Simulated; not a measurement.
# ε₂ of WSe₂: PBEsol, LDA and r²SCAN compared

WSe₂ in the hexagonal space group P6₃/mmc; a = 3.290 Å and c = 12.970 Å. The same cell was run with PBEsol, LDA and r²SCAN on 9 × 9 × 2 k-points with the bands interpolated in between, for independent particles. The plot shows ε₂ for a field across the optic axis.

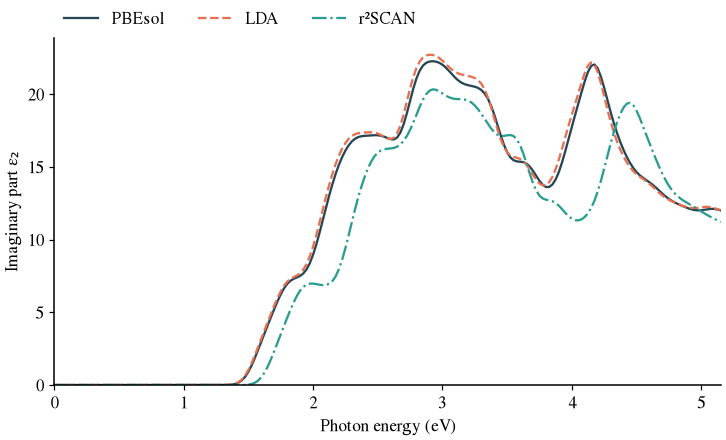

| functional | smallest vertical gap (eV) | ε∞, field across the optic axis |
| --- | --- | --- |
| PBEsol | 1.52 | 16.08 |
| LDA | 1.51 | 16.24 |
| r²SCAN | 1.65 | 14.57 |

r²SCAN opens the widest vertical gap, 1.65 eV, 0.14 eV more than LDA, and has the lowest ε∞. Local fields are left out. With PBEsol the smallest gap of all, 0.94 eV, is indirect; the weak absorption that sets in there needs phonons and is missing here. These functionals as a rule give too small a gap, while the missing spin–orbit coupling, sizeable for W, as a rule widens it.

Unless a measurement is named, the values are calculated.

Wall times of the underlying runs (SCF, optical response and bands, WSe2, 6 atoms, k-mesh 8×8×2, dense mesh 9×9×2), all on 4 threads of Intel Xeon Platinum 8375C at 2.90GHz (Ice Lake), shared host:

| level | cutoff | wall time |
| --- | --- | --- |
| PBEsol | 420 eV | 62 s |
| LDA | 420 eV | 62 s |
| r2SCAN | 500 eV | 79 s |
